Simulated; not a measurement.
**The cluster InH₃O₃: one molecule under many settings**

Aim: run the cluster InH₃O₃ under a spread of inputs, and see what each costs and gives.

The runs use an electronic-structure code, Gaussian basis; the settings change from run to run.

1 further run of the same task is left out (set aside as unsound or not needed). Runs told in other sessions of the task aren't counted.

### 1 The geometry

The geometry comes from an earlier relaxation with PBE0-D4/def2-SVP; it is a stationary point, not always the lowest conformer. In takes a core potential in def2 sets; no spin-orbit term is included.

7 atoms, charge 0, spin multiplicity 1.

Atoms are counted from 1 here; the program's logs count them from 0.

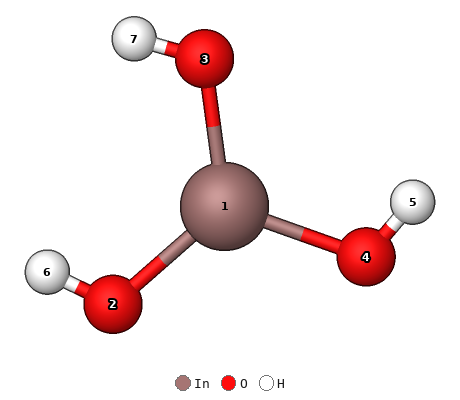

The geometry (indium brown, oxygen red, hydrogen white); atoms are numbered from 1 in the order of the file.

### 2 HF/def2-mTZVPP

Options: density fitting with def2-universal-jkfit, finite nuclei, the search for lower states set to light.

File in.yaml:

```yaml
crystal:
  periodic: [false, false, false]
  atoms:
    - {symbol: In, position_ang: [-0.200317, -0.003797, 0.132025]}
    - {symbol: O, position_ang: [-1.221916, -1.379625, -0.878248]}
    - {symbol: O, position_ang: [1.640055, 0.617353, -0.340271]}
    - {symbol: O, position_ang: [-1.043345, 0.830454, 1.720657]}
    - {symbol: H, position_ang: [-0.447463, 1.477808, 2.116726]}
    - {symbol: H, position_ang: [-0.722461, -1.720653, -1.629320]}
    - {symbol: H, position_ang: [1.995447, 0.178459, -1.121560]}
basis:
  gaussian: {orbitals: def2-mTZVPP, fitting: {mean_field: def2-universal-jkfit}, nuclear_model: gaussian}
hamiltonian: {xc: {name: HF}}
scf: {lower_state_search: light}
output: {forces: true}
```

The run is started by

```console
dft run in.yaml --threads 4 --pin off --events-out ev --progress --plain --max-ram 3916MiB
```

Log:

```text
Functional definition: HF
  name "HF"
  cite "Fock, Z. Phys. 61, 126 (1930) doi:10.1007/BF01340294"
  parent pbe
  exchange = exact_x
  correlation = 0
503 factors; integrals over basis functions are off by at most 8.8e-1 eV
mean field evaluation 1: about -11304.5687 eV, gradient 6.2e1 eV
mean field evaluation 2: about -11307.5507 eV, gradient 4.7e1 eV
mean field evaluation 4: about -11311.0137 eV, gradient 6.0e-1 eV
mean field -11311.01541612 eV, -415.6721496608 hartree, gradient 1.5e-5 eV, S^2 0.000000; 0 other end points of the search recorded, 0 dependent functions left out
the calculation of the forces begins
reference -11311.01541612 eV, -415.6721496608 hartree; 24, 24 occupied and 99, 99 virtual orbitals, 503 factors
Total energy: -11311.01541612 eV, -415.6721496608 hartree
Atom 0 at    -0.200317    -0.003797     0.132025 Å, force    -0.192663     0.053927     0.184829 eV/Å
Atom 1 at    -1.221916    -1.379625    -0.878248 Å, force     1.122175    -0.073300    -0.833273 eV/Å
Atom 2 at     1.640055     0.617353    -0.340271 Å, force    -0.076897    -0.887660    -1.041576 eV/Å
Atom 3 at    -1.043345     0.830454     1.720657 Å, force     1.109430     0.714031     0.137324 eV/Å
Atom 4 at    -0.447463     1.477808     2.116726 Å, force    -0.896153    -0.758297    -0.331344 eV/Å
Atom 5 at    -0.722461    -1.720653    -1.629320 Å, force    -0.808081     0.282961     0.884659 eV/Å
Atom 6 at     1.995447     0.178459    -1.121560 Å, force    -0.257810     0.668338     0.999381 eV/Å
Dipole moment:     0.426023    -0.081481    -0.382228 e Å
```

It took 0.4 s on 4 threads of Arm Neoverse V2, shared host.

Largest force 1.400 eV/Å, dipole 2.78 D.

### 3 RPA/def2-TZVPP

Options: a point charge of -1.00 e beside it, relativity set to none.

Edit in.yaml of step 2 so:

```diff
@@ -11,5 +11,5 @@
 basis:
-  gaussian: {orbitals: def2-mTZVPP, fitting: {mean_field: def2-universal-jkfit}, nuclear_model: gaussian}
-hamiltonian: {xc: {name: HF}}
-scf: {lower_state_search: light}
-output: {forces: true}
+  gaussian: {orbitals: def2-TZVPP, point_charges: [{charge: -1.00, position_ang: [4.818, 0.406, -0.690]}]}
+hamiltonian: {xc: {name: HF}, pseudopotentials: {relativity: none}}
+correlation: {method: rpa}
+scf: {omitted_lower_state_checks: [starts]}
```

The command is unchanged.

Log:

```text
Functional definition: HF
  name "HF"
  cite "Fock, Z. Phys. 61, 126 (1930) doi:10.1007/BF01340294"
  parent pbe
  exchange = exact_x
  correlation = 0
these checks for a lower state are left out or cut short: starts
1331 factors; integrals over basis functions are off by at most 4.6e-4 eV
mean field evaluation 1: about -11304.4887 eV, gradient 6.4e1 eV
mean field evaluation 2: about -11304.5439 eV, gradient 6.4e1 eV
mean field evaluation 4: about -11311.5121 eV, gradient 2.7e0 eV
mean field evaluation 8: about -11311.5536 eV, gradient 2.9e-1 eV
mean field -11311.55389693 eV, -415.6919384656 hartree, gradient 1.8e-6 eV, S^2 0.000000; 0 other end points of the search recorded, 0 dependent functions left out
7 core orbitals not correlated: weight in the atoms' cores, before any rotation towards them, 1.000 or more for the frozen orbitals, at most 0.000 for the correlated occupied ones
reference -11311.55389693 eV, -415.6919384656 hartree; 17, 17 occupied and 161, 161 virtual orbitals, 1331 factors
Total energy: -11341.88602560 eV, -416.8066236343 hartree
Checks for a lower state left out: starts
```

Wall time 2.8 s (4 threads of Arm Neoverse V2, shared host).

### 4 B3LYP5/def2-mTZVP

This run has atoms shaken by 0.08 Å.

File in.yaml:

```yaml
crystal:
  periodic: [false, false, false]
  atoms:
    - {symbol: In, position_ang: [-0.174665, -0.002999, 0.286871]}
    - {symbol: O, position_ang: [-1.260872, -1.420104, -0.847741]}
    - {symbol: O, position_ang: [1.491434, 0.704595, -0.326357]}
    - {symbol: O, position_ang: [-1.176943, 0.771810, 1.671341]}
    - {symbol: H, position_ang: [-0.356841, 1.398968, 2.100203]}
    - {symbol: H, position_ang: [-0.722133, -1.668074, -1.510225]}
    - {symbol: H, position_ang: [2.131152, 0.142578, -1.075510]}
basis:
  gaussian: {orbitals: def2-mTZVP}
hamiltonian: {xc: {name: B3LYP5}}
```

The command is unchanged.

Log:

```text
Functional definition: B3LYP5
  name "B3LYP5"
  cite "Stephens, Devlin, Chabalowski & Frisch, J. Phys. Chem. 98, 11623 (1994) doi:10.1021/j100096a001"
  cite "Becke, Phys. Rev. A 38, 3098 (1988) doi:10.1103/PhysRevA.38.3098"
  cite "Lee, Yang & Parr, Phys. Rev. B 37, 785 (1988) doi:10.1103/PhysRevB.37.785"
  cite "Vosko, Wilk & Nusair, Can. J. Phys. 58, 1200 (1980) doi:10.1139/p80-159"
  parameter a0 = 0.2
  parameter ax = 0.72
  parameter ac = 0.81
  exchange = (1 - a0 - ax)*slater_x + ax*b88_x + a0*exact_x
  correlation = (1 - ac)*vwn5_c + ac*lyp_c
999 factors; their error is unknown
mean field evaluation 1: about -11343.4265 eV, gradient 1.1e2 eV
mean field evaluation 2: about -11254.9671 eV, gradient 2.2e2 eV
mean field evaluation 4: about -11360.6219 eV, gradient 3.3e1 eV
mean field evaluation 8: about -11362.5235 eV, gradient 9.4e-2 eV
mean field evaluation 16: about -11362.5574 eV, gradient 2.9e-5 eV
mean field -11362.55742316 eV, -417.5662834832 hartree, gradient 2.9e-5 eV, S^2 0.000000; 0 other end points of the search recorded, 0 dependent functions left out
reference -11362.55770737 eV, -417.5662939275 hartree; 24, 24 occupied and 93, 93 virtual orbitals, 999 factors
Total energy: -11362.55770737 eV, -417.5662939275 hartree
```

Run time: 1.1 s. Hardware: 4 threads of Arm Neoverse V2, shared host.

### 5 SPW92/def2-mTZVP

This run has atoms shaken by 0.08 Å.

File in.yaml:

```yaml
crystal:
  periodic: [false, false, false]
  atoms:
    - {symbol: In, position_ang: [-0.251385, 0.058565, 0.106870]}
    - {symbol: O, position_ang: [-1.294693, -1.224562, -0.837828]}
    - {symbol: O, position_ang: [1.681673, 0.766545, -0.318549]}
    - {symbol: O, position_ang: [-1.064544, 0.799936, 1.720746]}
    - {symbol: H, position_ang: [-0.501857, 1.517326, 2.124900]}
    - {symbol: H, position_ang: [-0.840054, -1.577224, -1.668563]}
    - {symbol: H, position_ang: [2.070421, 0.215918, -1.105652]}
basis:
  gaussian: {orbitals: def2-mTZVP}
hamiltonian: {xc: {name: SPW92}}
scf: {omitted_lower_state_checks: [starts]}
output: {forces: true}
```

The command is unchanged.

Log:

```text
Functional definition: SPW92
  name "SPW92"
  cite "Dirac, Proc. Camb. Phil. Soc. 26, 376 (1930) doi:10.1017/S0305004100016108"
  cite "Slater, Phys. Rev. 81, 385 (1951) doi:10.1103/PhysRev.81.385"
  cite "Perdew & Wang, Phys. Rev. B 45, 13244 (1992) doi:10.1103/PhysRevB.45.13244"
  exchange = slater_x
  correlation = pw_c
these checks for a lower state are left out or cut short: starts
952 factors; their error is unknown
mean field evaluation 1: about -11291.8101 eV, gradient 1.2e2 eV
mean field evaluation 2: about -11136.5945 eV, gradient 2.7e2 eV
mean field evaluation 4: about -11311.1639 eV, gradient 4.2e1 eV
mean field evaluation 8: about -11314.2694 eV, gradient 3.0e-1 eV
mean field evaluation 16: about -11314.2588 eV, gradient 4.4e-5 eV
mean field -11314.25880217 eV, -415.7913418999 hartree, gradient 4.4e-5 eV, S^2 0.000000; 0 other end points of the search recorded, 0 dependent functions left out
the calculation of the forces begins
reference -11314.25886722 eV, -415.7913442902 hartree; 24, 24 occupied and 93, 93 virtual orbitals, 952 factors
Total energy: -11314.25886722 eV, -415.7913442902 hartree
Atom 0 at    -0.251385     0.058565     0.106870 Å, force     2.330500     1.442831     0.313946 eV/Å
Atom 1 at    -1.294693    -1.224562    -0.837828 Å, force    -0.160843    -1.601224    -2.056365 eV/Å
Atom 2 at     1.681673     0.766545    -0.318549 Å, force    -0.489374    -1.676080    -1.406203 eV/Å
Atom 3 at    -1.064544     0.799936     1.720746 Å, force     0.298478     0.825085     0.672686 eV/Å
Atom 4 at    -0.501857     1.517326     2.124900 Å, force    -0.447513    -0.655219    -0.371465 eV/Å
Atom 5 at    -0.840054    -1.577224    -1.668563 Å, force    -0.671596     0.479987     1.171917 eV/Å
Atom 6 at     2.070421     0.215918    -1.105652 Å, force    -0.859652     1.184620     1.675484 eV/Å
Dipole moment:     0.271645    -0.135686    -0.390028 e Å
Checks for a lower state left out: starts
```

Wall time 0.65 s (4 threads of Arm Neoverse V2, shared host).

Largest force 2.759 eV/Å, dipole 2.37 D.

### 6 All runs side by side

| level | charge | multiplicity | geometry | functions | energy (eV) | time |
| --- | --- | --- | --- | --- | --- | --- |
| HF/def2-mTZVPP | 0 | 1 | relaxed | 123 | -11311.015 | 0.4 s |
| RPA/def2-TZVPP | 0 | 1 | relaxed, point charge | 185 | -11341.886 | 2.8 s |
| B3LYP5/def2-mTZVP | 0 | 1 | shaken | 117 | -11362.558 | 1.1 s |
| SPW92/def2-mTZVP | 0 | 1 | shaken | 117 | -11314.259 | 0.65 s |

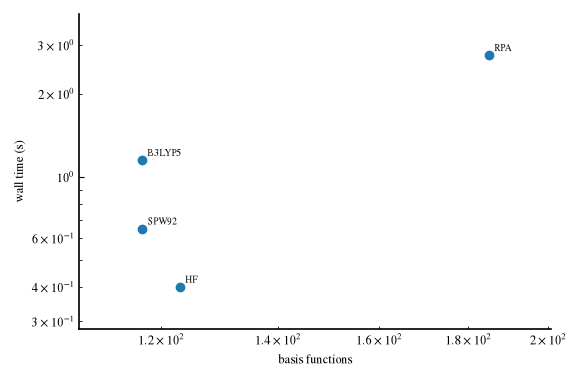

Wall time against the number of basis functions (shared host).

### 7 What came out

| quantity | value |
| --- | --- |
| runs | 4 |
| quickest | HF/def2-mTZVPP, 0.4 s |
| slowest | RPA/def2-TZVPP, 2.8 s |

What this shows: The runs differ in state or geometry as well as level, so their energies can't be set against each other. Run time spans a factor of 7, from HF/def2-mTZVPP to RPA/def2-TZVPP. The jobs differ in tasks and options as well as level. At the PBE0-D4/def2-SVP geometry and in the same state, the sound runs without point charges leave forces up to 1.40 eV/Å (HF/def2-mTZVPP), against 2.8 eV/Å where the atoms were moved.
